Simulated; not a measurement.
# NaNiO₂: which moments are parallel?

NaNiO₂ (space group P6₃/mmc, No. 194). Collinear spins, PBEsol+U. Red arrows stand for moments up, blue ones for moments down; the arrows' direction in space is only a way to draw them. Other atoms are drawn small. Thin lines mark a cell that repeats in the calculation.

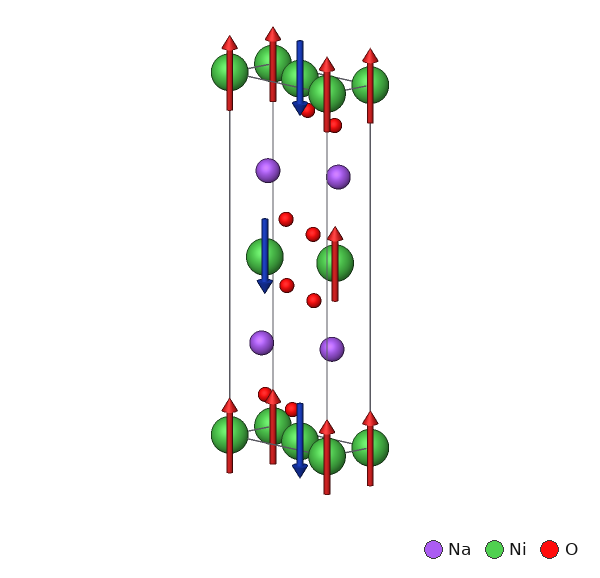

The Ni atoms carry 1.33 μB each, as the program attributes them to the atoms. Counted once each, as many moments point up as down, so the order is antiferromagnetic; the picture shows some atoms more than once. Seen from any one Ni atom, of the 6 Ni at 3.00 Å, 2 are parallel and 4 antiparallel; of the 6 Ni at 5.19 Å, 2 are parallel and 4 antiparallel; of the 2 Ni at 5.34 Å, 1 is parallel and 1 antiparallel. One run doesn't tell whether another order has a lower energy.

The run (SCF, PBEsol+U, spin-polarised, NaNiO2, 16 atoms, k-mesh 9×9×9, cutoff 420 eV) took 3 min on 4 threads of Arm Neoverse V1, shared host.
